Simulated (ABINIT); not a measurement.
# Quasiparticle gap of TlBr (Pm-3m) in ABINIT

Aim: the G0W0 gap of TlBr (Pm-3m) on PBE, step by step.

Calculated with ABINIT 10.8.3; PBE and many-body steps on it, plane waves.

## (1) The starting structure

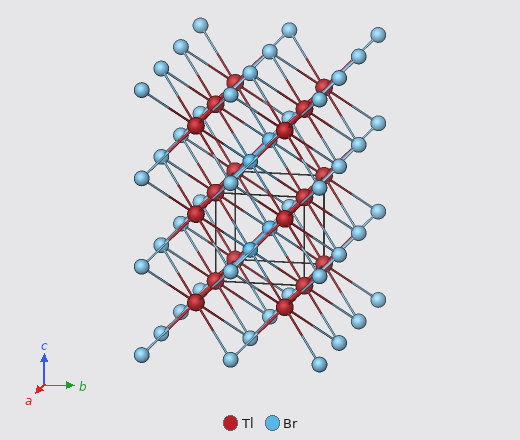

Start, viewed slightly off an axis; thallium red, bromine blue. 2×1×2 cells are drawn. Some periodic images of atoms are drawn too.

The cell and positions come from the Crystallography Open Database and are kept as given unless a step says otherwise. Spin-orbit coupling is left out unless a step names it.

## (2) Ground state

This step: ABINIT 10.8.3; DFT, PBE, plane waves, norm-conserving pseudopotentials.

The ground-state density comes first.

Contents of run.abi:

```
acell 3*1.0 Angstrom
rprim 
  3.980000000000 0.000000000000 0.000000000000
  0.000000000000 3.980000000000 0.000000000000
  0.000000000000 0.000000000000 3.980000000000
ntypat 2
znucl 81 35
natom 2
typat 1 2
xred 
  0.000000000000 0.000000000000 0.000000000000
  0.500000000000 0.500000000000 0.500000000000
pp_dirpath "pseudos"
pseudos "Tl.upf, Br.upf"
ecut 27
ngkpt 6 6 6
nshiftk 1
shiftk 0 0 0
kptopt 1
chksymbreak 0
nband 15
occopt 1
tolvrs 1e-10
nstep 60
prtwf 0
optforces 0
optstress 0
indata_prefix "in"
outdata_prefix "out"
tmpdata_prefix "tmp"
```

Command:

```
> OMP_NUM_THREADS=1 mpirun -n 4 abinit run.abi > log
```

Numbers of over 12 decimals in the logs are rounded to 6 here.

The program printed:

```text
.Version 10.8.3 of ABINIT. v10.8.2 released Aug 2026.

 Symmetries : space group Pm -3 m (#221); Bravais cP (primitive cubic)
================================================================================
 Values of the parameters that define the memory need of the present run
     intxc =       0    ionmov =       0      iscf =       7    lmnmax =       6
     lnmax =       6     mgfft =      36  mpssoang =       3    mqgrid =    3001
     natom =       2  nloc_mem =       1    nspden =       1   nspinor =       1
    nsppol =       1      nsym =      48    n1xccc =    2501    ntypat =       2
    occopt =       1   xclevel =       2
-    mband =          15        mffmem =           1         mkmem =           5
       mpw =        2884          nfft =       46656          nkpt =          20
================================================================================
  Rough estimation (10% accuracy) of disk space for files :
================================================================================

--------------------------------------------------------------------------------
------------- Echo of variables that govern the present computation ------------
--------------------------------------------------------------------------------
 -outvars: echo values of preprocessed input variables --------
            acell      1.8897261259E+00  1.8897261259E+00  1.8897261259E+00 Bohr

      chksymbreak           0
             ecut      2.70000000E+01 Hartree
-          fftalg         312

              ixc     -101130
              kpt      0.00000000E+00  0.00000000E+00  0.00000000E+00
                       1.66666667E-01  0.00000000E+00  0.00000000E+00
                       3.33333333E-01  0.00000000E+00  0.00000000E+00
                       5.00000000E-01  0.00000000E+00  0.00000000E+00
                       1.66666667E-01  1.66666667E-01  0.00000000E+00
                       3.33333333E-01  1.66666667E-01  0.00000000E+00
                       5.00000000E-01  1.66666667E-01  0.00000000E+00
                       3.33333333E-01  3.33333333E-01  0.00000000E+00
                       5.00000000E-01  3.33333333E-01  0.00000000E+00
   [... 9 further rows ...]
                       5.00000000E-01  5.00000000E-01  3.33333333E-01
                       5.00000000E-01  5.00000000E-01  5.00000000E-01
         kptrlatt        6    0    0      0    6    0      0    0    6
          kptrlen      4.51266599E+01
P           mkmem           5
            natom           2
            nband          15
            ngfft          36      36      36
             nkpt          20
            nstep          60
             nsym          48
           ntypat           2
              occ      2.000000  2.000000  2.000000  2.000000  2.000000  2.000000
                       2.000000  2.000000  2.000000  2.000000  0.000000  0.000000
[...]
optforces           0
        optstress           0
            prtwf           0
            rprim      3.9800000000E+00  0.0000000000E+00  0.0000000000E+00
[...]
spgroup         221

           tolvrs      1.00000000E-10

             xred      0.0000000000E+00  0.0000000000E+00  0.0000000000E+00
[...]
znucl       81.00000   35.00000

================================================================================

 chkinp: Checking input parameters for consistency.

================================================================================
== DATASET  1 ==================================================================
-   mpi_nproc: 4, omp_nthreads: 1 (-1 if OMP is not activated)

--- !DatasetInfo
iteration_state: {dtset: 1, }
dimensions: {natom: 2, nkpt: 20, mband: 15, nsppol: 1, nspinor: 1, nspden: 1, mpw: 2884, }
cutoff_energies: {ecut:  27.0, pawecutdg:  -1.0, }
electrons: {nelect:   2.00000000E+01, charge:   0.00000000E+00, occopt:   1.00000000E+00, tsmear:   1.00000000E-02, }

 Real(R)+Recip(G) space primitive vectors, cartesian coordinates (Bohr,Bohr^-1):
 R(1)=  7.5211100  0.0000000  0.0000000  G(1)=  0.1329591  0.0000000  0.0000000
 R(2)=  0.0000000  7.5211100  0.0000000  G(2)=  0.0000000  0.1329591  0.0000000
 R(3)=  0.0000000  0.0000000  7.5211100  G(3)=  0.0000000  0.0000000  0.1329591
 Unit cell volume ucvol=  4.2544735E+02 bohr^3
 Angles (23,13,12)=  9.00000000E+01  9.00000000E+01  9.00000000E+01 degrees

 getcut: wavevector=  0.0000  0.0000  0.0000  ngfft=  36  36  36
         ecut(hartree)=     27.000   => boxcut(ratio)=   2.04632

--- Pseudopotential description ------------------------------------------------
- Tl Generated using ONCVPSP code by D. R. Hamann
- 81.00000  13.00000  171031                  znucl, zion, pspdat
12 -101130 2 -1 2032                          pspcod,pspxc,lmax,lloc,mmax
     nproj     2     2     2
  pspatm : epsatm=   37.39256818
         --- l  ekb(1:nproj) -->
[...]
pspatm: atomic psp has been read  and splines computed

- Br Generated using ONCVPSP code by D. R. Hamann
- 35.00000   7.00000  171031                  znucl, zion, pspdat
12 -101130 2 -1 1098                          pspcod,pspxc,lmax,lloc,mmax
     nproj     2     2     2
  pspatm : epsatm=   11.64859065
         --- l  ekb(1:nproj) -->
[...]
2    2.589748    0.385882
 pspatm: atomic psp has been read  and splines computed

   9.80823177E+02                                ecore*ucvol(ha*bohr**3)
--------------------------------------------------------------------------------

_setup2: Arith. and geom. avg. npw (full set) are    2849.171    2849.147

================================================================================

--- !BeginCycle
iteration_state: {dtset: 1, }
solver: {iscf: 7, nstep: 60, nline: 4, wfoptalg: 0, }
tolerances: {tolvrs: 1.00E-10, }

     iter   Etot(hartree)      deltaE(h)  residm     vres2
 ETOT  1  -76.456640798000    -7.646E+01 2.805E-01 7.378E+01
 ETOT  2  -76.598366884631    -1.417E-01 1.146E-02 8.675E+00
 ETOT  3  -76.601311766429    -2.945E-03 2.640E-03 2.864E-01
 ETOT  4  -76.601339898130    -2.813E-05 2.942E-03 2.818E-02
 ETOT  5  -76.601342932214    -3.034E-06 1.358E-03 1.153E-03
 ETOT  6  -76.601343338626    -4.064E-07 9.172E-04 7.535E-05
 ETOT  7  -76.601343353383    -1.476E-08 3.044E-04 6.304E-07
 ETOT  8  -76.601343353504    -1.210E-10 1.802E-04 2.865E-08
 ETOT  9  -76.601343353511    -7.191E-12 9.816E-05 3.040E-10
 ETOT 10  -76.601343353511     2.842E-13 7.309E-05 1.803E-12

 At SCF step   10       vres2   =  1.80E-12 < tolvrs=  1.00E-10 =>converged.

--- !ResultsGS
iteration_state: {dtset: 1, }
comment   : Summary of ground state results
lattice_vectors:
- [  7.5211100,   0.0000000,   0.0000000, ]
- [  0.0000000,   7.5211100,   0.0000000, ]
- [  0.0000000,   0.0000000,   7.5211100, ]
lattice_lengths: [   7.52111,    7.52111,    7.52111, ]
lattice_angles: [ 90.000,  90.000,  90.000, ] # degrees, (23, 13, 12)
lattice_volume:   4.2544735E+02
convergence: {deltae:  2.842E-13, res2:  1.803E-12, residm:  7.309E-05, diffor:  0.000E+00, }
etotal    :  -7.66013434E+01
entropy   :   0.00000000E+00
fermie    :   8.04876558E-02
cartesian_stress_tensor: null
pressure_GPa: null
xred      :
- [  0.0000E+00,   0.0000E+00,   0.0000E+00, Tl]
- [  5.0000E-01,   5.0000E-01,   5.0000E-01, Br]
cartesian_forces: null
force_length_stats: {min: null, max: null, mean: null, }

 Integrated electronic density in atomic spheres:
 ------------------------------------------------
 Atom  Sphere_radius  Integrated_density
    1        2.00000          9.44860203
    2        2.00000          4.24963989
================================================================================

 ----iterations are completed or convergence reached----

 Mean square residual over all n,k,spin=   45.575E-08; max=  73.094E-06
 reduced coordinates (array xred) for    2 atoms
       0.000000000000      0.000000000000      0.000000000000
       0.500000000000      0.500000000000      0.500000000000
 rms dE/dt=  0.0000E+00; max dE/dt=  0.0000E+00; dE/dt below (all hartree)
    1       0.000000000000      0.000000000000      0.000000000000
    2       0.000000000000      0.000000000000      0.000000000000

 cartesian coordinates (angstrom) at end:
    1      0.000000     0.000000     0.000000
    2      1.990000     1.990000     1.990000
 length scales=  1.889726125908  1.889726125908  1.889726125908 bohr
              =  1.000000000000  1.000000000000  1.000000000000 angstroms
 prteigrs : about to open file out_EIG
 Fermi (or HOMO) energy (hartree) =   0.08049   Average Vxc (hartree)=  -0.33853
 Eigenvalues (hartree) for nkpt=  20  k points:
 kpt#   1, nband= 15, wtk=  0.00463, kpt=  0.0000  0.0000  0.0000 (reduced coord)
  -0.42420   -0.29061   -0.29061   -0.28411   -0.28411   -0.28411   -0.09038    0.03280
   0.03280    0.03280    0.33848    0.33848    0.34607    0.34607    0.34607
 prteigrs : prtvol=0 or 1, do not print more k-points.

--- !EnergyTerms
iteration_state     : {dtset: 1, }
comment             : Components of total free energy in Hartree
kinetic             :  3.58163120557547E+01
hartree             :  1.40299657605993E+01
xc                  : -2.43624494170998E+01
Ewald energy        : -5.08224982078209E+01
psp_core            :  2.30539263464795E+00
local_psp           : -4.51301396610092E+01
non_local_psp       : -8.43792651858310E+00
total_energy        : -7.66013433535110E+01
total_energy_eV     : -2.08442874095340E+03
band_energy         : -3.69832734949611E+00

== END DATASET(S) ==============================================================
================================================================================

 -outvars: echo values of variables after computation  --------
           etotal     -7.6601343354E+01
            nband          15
             nkpt          20
          spgroup         221
 [... the other variables as echoed above ...]

 Calculation completed.
```

The job ended after 6.8 s (4 MPI ranks of Arm Neoverse V2, shared host; peak memory 0.28 GiB; 27 s of CPU time).

This step gave:

```
total energy               : -2084.4287 eV
gap                        : 1.863 eV
k of the valence top       : 0.5, 0, 0
k of the conduction bottom : 0.5, 0, 0
least direct gap           : 1.863 eV
```

The gap is direct, at (0.500, 0.000, 0.000).

## (3) Bands along the symmetry lines

Levels along a band path, at the cheap level, show where the edges lie and whether the meshes to come will hold them.

Contents of run.abi:

```
acell 3*1.0 Angstrom
rprim 
  3.980000000000 0.000000000000 0.000000000000
  0.000000000000 3.980000000000 0.000000000000
  0.000000000000 0.000000000000 3.980000000000
ntypat 2
znucl 81 35
natom 2
typat 1 2
xred 
  0.000000000000 0.000000000000 0.000000000000
  0.500000000000 0.500000000000 0.500000000000
pp_dirpath "pseudos"
pseudos "Tl.upf, Br.upf"
ecut 27
iscf -2
irdden 1
kptopt 0
nkpt 50
kpt 
  0.00000000 0.00000000 0.00000000
  0.00000000 0.06250000 0.00000000
  0.00000000 0.12500000 0.00000000
  0.00000000 0.18750000 0.00000000
  0.00000000 0.25000000 0.00000000
  0.00000000 0.31250000 0.00000000
  0.00000000 0.37500000 0.00000000
  0.00000000 0.43750000 0.00000000
  0.00000000 0.50000000 0.00000000
  0.06250000 0.50000000 0.00000000
  0.12500000 0.50000000 0.00000000
  0.18750000 0.50000000 0.00000000
  0.25000000 0.50000000 0.00000000
  0.31250000 0.50000000 0.00000000
  0.37500000 0.50000000 0.00000000
  0.43750000 0.50000000 0.00000000
  0.50000000 0.50000000 0.00000000
  0.43750000 0.43750000 0.00000000
  0.37500000 0.37500000 0.00000000
  0.31250000 0.31250000 0.00000000
  0.25000000 0.25000000 0.00000000
  0.18750000 0.18750000 0.00000000
  0.12500000 0.12500000 0.00000000
  0.06250000 0.06250000 0.00000000
  0.00000000 0.00000000 0.00000000
  0.06250000 0.06250000 0.06250000
  0.12500000 0.12500000 0.12500000
  0.18750000 0.18750000 0.18750000
  0.25000000 0.25000000 0.25000000
  0.31250000 0.31250000 0.31250000
  0.37500000 0.37500000 0.37500000
  0.43750000 0.43750000 0.43750000
  0.50000000 0.50000000 0.50000000
  0.43750000 0.50000000 0.43750000
  0.37500000 0.50000000 0.37500000
  0.31250000 0.50000000 0.31250000
  0.25000000 0.50000000 0.25000000
  0.18750000 0.50000000 0.18750000
  0.12500000 0.50000000 0.12500000
  0.06250000 0.50000000 0.06250000
  0.00000000 0.50000000 0.00000000
  0.50000000 0.50000000 0.50000000
  0.50000000 0.50000000 0.43750000
  0.50000000 0.50000000 0.37500000
  0.50000000 0.50000000 0.31250000
  0.50000000 0.50000000 0.25000000
  0.50000000 0.50000000 0.18750000
  0.50000000 0.50000000 0.12500000
  0.50000000 0.50000000 0.06250000
  0.50000000 0.50000000 0.00000000
istwfk *1
nband 17
nbdbuf 2
tolwfr 1e-08
nstep 40
prtwf 0
prtvol 0
indata_prefix "in"
outdata_prefix "out"
tmpdata_prefix "tmp"
```

The program printed:

```text
.Version 10.8.3 of ABINIT. v10.8.2 released Aug 2026.

 Symmetries : space group Pm -3 m (#221); Bravais cP (primitive cubic)
[... echo of the input left out ...]
== DATASET  1 ==================================================================
-   mpi_nproc: 4, omp_nthreads: 1 (-1 if OMP is not activated)

--- !DatasetInfo
iteration_state: {dtset: 1, }
dimensions: {natom: 2, nkpt: 50, mband: 17, nsppol: 1, nspinor: 1, nspden: 1, mpw: 2897, }
cutoff_energies: {ecut:  27.0, pawecutdg:  -1.0, }
electrons: {nelect:   2.00000000E+01, charge:   0.00000000E+00, occopt:   1.00000000E+00, tsmear:   1.00000000E-02, }

 Real(R)+Recip(G) space primitive vectors, cartesian coordinates (Bohr,Bohr^-1):
 R(1)=  7.5211100  0.0000000  0.0000000  G(1)=  0.1329591  0.0000000  0.0000000
 R(2)=  0.0000000  7.5211100  0.0000000  G(2)=  0.0000000  0.1329591  0.0000000
 R(3)=  0.0000000  0.0000000  7.5211100  G(3)=  0.0000000  0.0000000  0.1329591
 Unit cell volume ucvol=  4.2544735E+02 bohr^3
 Angles (23,13,12)=  9.00000000E+01  9.00000000E+01  9.00000000E+01 degrees

 getcut: wavevector=  0.0000  0.0000  0.0000  ngfft=  36  36  36
         ecut(hartree)=     27.000   => boxcut(ratio)=   2.04632

--- Pseudopotential description ------------------------------------------------
- Tl Generated using ONCVPSP code by D. R. Hamann
- 81.00000  13.00000  171031                  znucl, zion, pspdat
12 -101130 2 -1 2032                          pspcod,pspxc,lmax,lloc,mmax
     nproj     2     2     2
  pspatm : epsatm=   37.39256818
         --- l  ekb(1:nproj) -->
             0    6.295440    0.907352
             1    4.391343    0.897014
             2   -2.699491   -0.589612
 pspatm: atomic psp has been read  and splines computed

- Br Generated using ONCVPSP code by D. R. Hamann
- 35.00000   7.00000  171031                  znucl, zion, pspdat
12 -101130 2 -1 1098                          pspcod,pspxc,lmax,lloc,mmax
     nproj     2     2     2
  pspatm : epsatm=   11.64859065
         --- l  ekb(1:nproj) -->
[...]
pspatm: atomic psp has been read  and splines computed

--------------------------------------------------------------------------------

================================================================================
 prteigrs : about to open file out_EIG
 Non-SCF case, kpt    1 (  0.00000  0.00000  0.00000), residuals and eigenvalues=
  9.14E-09  3.42E-09  5.90E-09  3.36E-09  2.97E-09  4.30E-09  8.05E-09  2.50E-09
  3.54E-09  9.97E-09  5.56E-09  7.96E-09  7.90E-09  6.10E-09  6.12E-09  1.12E-05
  1.97E-05
 -4.2420E-01 -2.9061E-01 -2.9061E-01 -2.8411E-01 -2.8411E-01 -2.8411E-01
 -9.0381E-02  3.2800E-02  3.2800E-02  3.2800E-02  3.3848E-01  3.3848E-01
  3.4607E-01  3.4607E-01  3.4607E-01  4.9017E-01  5.7558E-01
 Non-SCF case, kpt    2 (  0.00000  0.06250  0.00000), residuals and eigenvalues=
[...]
Non-SCF case, kpt    3 (  0.00000  0.12500  0.00000), residuals and eigenvalues=
[...]
1.91E-04
[...]
3.3807E-01  3.4212E-01  3.7835E-01  5.2263E-01  5.6828E-01
[...]
Non-SCF case, kpt   49 (  0.50000  0.50000  0.06250), residuals and eigenvalues=
[...]
3.3502E-01  3.6878E-01  4.7167E-01  4.7167E-01  4.7996E-01
 Non-SCF case, kpt   50 (  0.50000  0.50000  0.00000), residuals and eigenvalues=
[...]
-4.1135E-01 -2.8794E-01 -2.8570E-01 -2.8570E-01 -2.8426E-01 -2.8223E-01
 -5.7283E-02 -2.6986E-02 -2.6986E-02  5.4264E-02  2.5967E-01  2.5967E-01
  3.5189E-01  3.6351E-01  4.6056E-01  4.6717E-01  4.6717E-01

--- !ResultsGS
iteration_state: {dtset: 1, }
comment   : Summary of ground state results
lattice_vectors:
- [  7.5211100,   0.0000000,   0.0000000, ]
- [  0.0000000,   7.5211100,   0.0000000, ]
- [  0.0000000,   0.0000000,   7.5211100, ]
lattice_lengths: [   7.52111,    7.52111,    7.52111, ]
lattice_angles: [ 90.000,  90.000,  90.000, ] # degrees, (23, 13, 12)
lattice_volume:   4.2544735E+02
convergence: {deltae:  0.000E+00, res2:  0.000E+00, residm:  9.984E-09, diffor:  0.000E+00, }
etotal    :  -7.66013434E+01
entropy   :   0.00000000E+00
fermie    :   8.04876558E-02
cartesian_stress_tensor: null
pressure_GPa: null
xred      :
- [  0.0000E+00,   0.0000E+00,   0.0000E+00, Tl]
- [  5.0000E-01,   5.0000E-01,   5.0000E-01, Br]
cartesian_forces: null
force_length_stats: {min: null, max: null, mean: null, }

 Integrated electronic density in atomic spheres:
 ------------------------------------------------
 Atom  Sphere_radius  Integrated_density
[...]
================================================================================

 ----iterations are completed or convergence reached----

 Mean square residual over all n,k,spin=   54.704E-10; max=  99.840E-10
 reduced coordinates (array xred) for    2 atoms
       0.000000000000      0.000000000000      0.000000000000
       0.500000000000      0.500000000000      0.500000000000

 cartesian coordinates (angstrom) at end:
    1      0.000000     0.000000     0.000000
    2      1.990000     1.990000     1.990000
 length scales=  1.889726125908  1.889726125908  1.889726125908 bohr
              =  1.000000000000  1.000000000000  1.000000000000 angstroms
 prteigrs : about to open file out_EIG
 Eigenvalues (hartree) for nkpt=  50  k points:
 kpt#   1, nband= 17, wtk=  1.00000, kpt=  0.0000  0.0000  0.0000 (reduced coord)
[...]
kpt#   2, nband= 17, wtk=  1.00000, kpt=  0.0000  0.0625  0.0000 (reduced coord)
[...]
kpt#   3, nband= 17, wtk=  1.00000, kpt=  0.0000  0.1250  0.0000 (reduced coord)
[...]
kpt#  49, nband= 17, wtk=  1.00000, kpt=  0.5000  0.5000  0.0625 (reduced coord)
[...]
0.47996
 kpt#  50, nband= 17, wtk=  1.00000, kpt=  0.5000  0.5000  0.0000 (reduced coord)
  -0.41135   -0.28794   -0.28570   -0.28570   -0.28426   -0.28223   -0.05728   -0.02699
  -0.02699    0.05426    0.25967    0.25967    0.35189    0.36351    0.46056    0.46717
   0.46717

== END DATASET(S) ==============================================================
================================================================================

 -outvars: echo values of variables after computation  --------
            nband          17
             nkpt          50
          spgroup         221
 [... the other variables as echoed above ...]

 Calculation completed.
```

Elapsed: 8 s, on 4 MPI ranks; peak memory 0.28 GiB; 32 s of CPU time.

Numbers from this step:

* gap: 1.863 eV
* k of the valence top: 0, 0.5, 0
* k of the conduction bottom: 0, 0.5, 0
* least direct gap: 1.863 eV

The gap is 1.863 eV, as in the run before at this level.

The electronic bands at the labelled points (eV, zero at the top of the highest filled band):

| point | band 7 | band 8 | band 9 | band 10 | band 11 | band 12 | band 13 | band 14 |
| --- | --- | --- | --- | --- | --- | --- | --- | --- |
| Γ | -4.65 | -1.30 | -1.30 | -1.30 | 7.02 | 7.02 | 7.23 | 7.23 |
| X | -5.53 | -0.80 | -0.80 | 0.00 | 1.86 | 5.77 | 5.77 | 8.04 |
| M | -3.75 | -2.92 | -2.92 | -0.71 | 4.88 | 4.88 | 7.39 | 7.70 |
| Γ | -4.65 | -1.30 | -1.30 | -1.30 | 7.02 | 7.02 | 7.23 | 7.23 |
| R | -2.76 | -1.92 | -1.92 | -1.92 | 2.15 | 2.15 | 2.15 | 12.81 |
| X | -5.53 | -0.80 | -0.80 | 0.00 | 1.86 | 5.77 | 5.77 | 8.04 |
| jump to R | -2.76 | -1.92 | -1.92 | -1.92 | 2.15 | 2.15 | 2.15 | 12.81 |
| M | -3.75 | -2.92 | -2.92 | -0.71 | 4.88 | 4.88 | 7.39 | 7.70 |

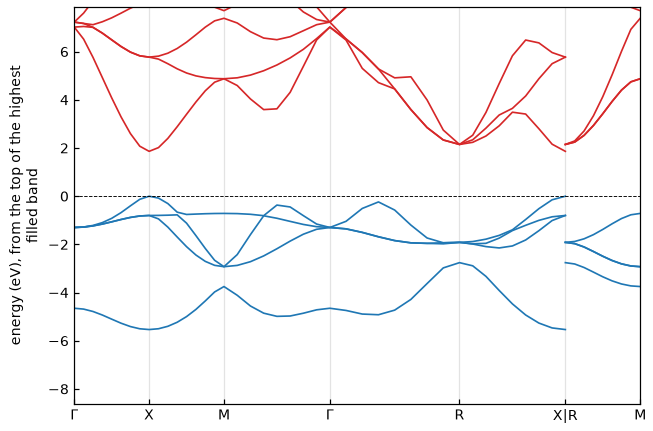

Electronic bands along the path; lines of filled and empty bands in two colours.

(Continued in part 2 of 2.)

[Paths, hosts, dates, memory and timing lines, banners, echoed tables and standing remarks are left out of the program output.]

[Logs are printed without paths, hosts, clocks, repeated set-up lines and the standing remarks that a program may print on its own settings, such as how far it seeks lower states.]

[Runs of the session that timed out or met a known fault of the program may be left out.]

[Hosts, paths, dates, database ids (printed as entryN), source tags and the programs' standing remarks are cut or masked in the printed files.]

[G0W0 gaps are taken among the corrected bands and points alone; a level outside them can change the order at an edge.]

[Where the unnamed code stands beside ABINIT at settings called matched, ABINIT's density can come from a denser mesh and the files from another edition; pairs whose starting gaps differed by over 0.03 eV were left out, so agreement reads better than it is.]
